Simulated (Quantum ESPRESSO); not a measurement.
# LiCl: near-edge structure at the Cl K edge

LiCl, cubic, space group Fm3̄m (No. 225), a = 5.130 Å. The nearest neighbours of the Cl atom in question are six Li at 2.56 Å. Quantum ESPRESSO's XSpectra gave the spectrum, with PBE and dipole transitions into the empty bands. One of the 12 atoms of the repeated cell carries a full core hole. Each line is drawn as a Lorentzian of 0.4 eV half width that widens to 1.75 eV at 25 eV.

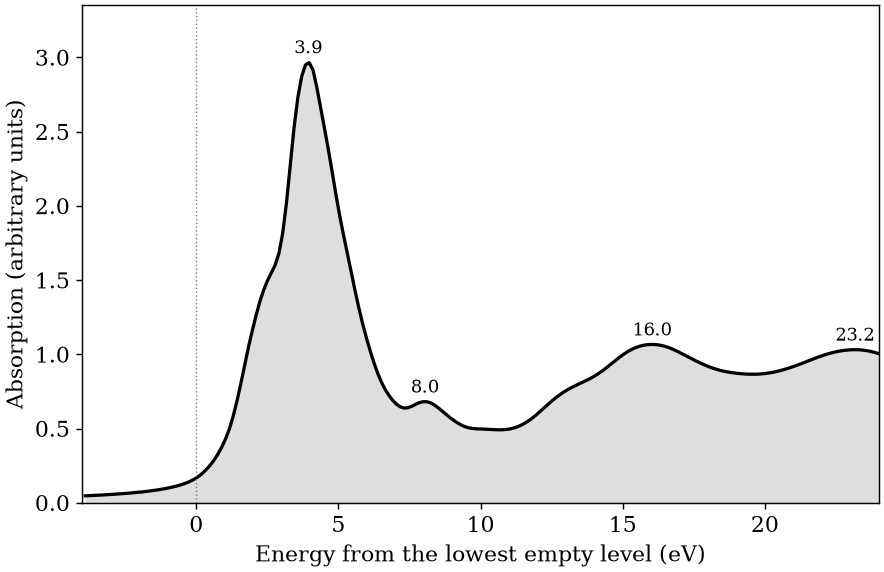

## Questions

1. Which states does this edge probe?
2. At what energy does the absorption peak in the range shown?
3. At what energy does the curve first reach half of its greatest height?

## Answers

1. The curve maps the empty p states around the Cl atom, as the electron comes from a 1s level.
2. 3.9 eV above the lowest empty level.
3. At about 2.5 eV.

With holes 6.3 Å apart the shape may not be converged with the size of the cell.

Values given without a source come from calculations.

Measured cost of the runs behind these results (PBE, LiCl, cutoff 51 Ry), all on 4 MPI ranks of Intel Xeon 6975P-C (Granite Rapids), shared host:

| program | run | atoms | k-mesh | core hole | wall time |
| --- | --- | --- | --- | --- | --- |
| Quantum ESPRESSO's pw.x | SCF | 2 | 9×9×9 | – | 2.4 s |
| Quantum ESPRESSO's pw.x | SCF | 12 | 3×4×4 | FCH | 21 s |
| Quantum ESPRESSO's xspectra.x | absorption spectrum | 12 | 4×5×5 | FCH | 99 s |

Each time is that of one step. Some steps read the files of earlier runs, which need not all be listed here.

[This study's Quantum ESPRESSO runs used version 7.5.]
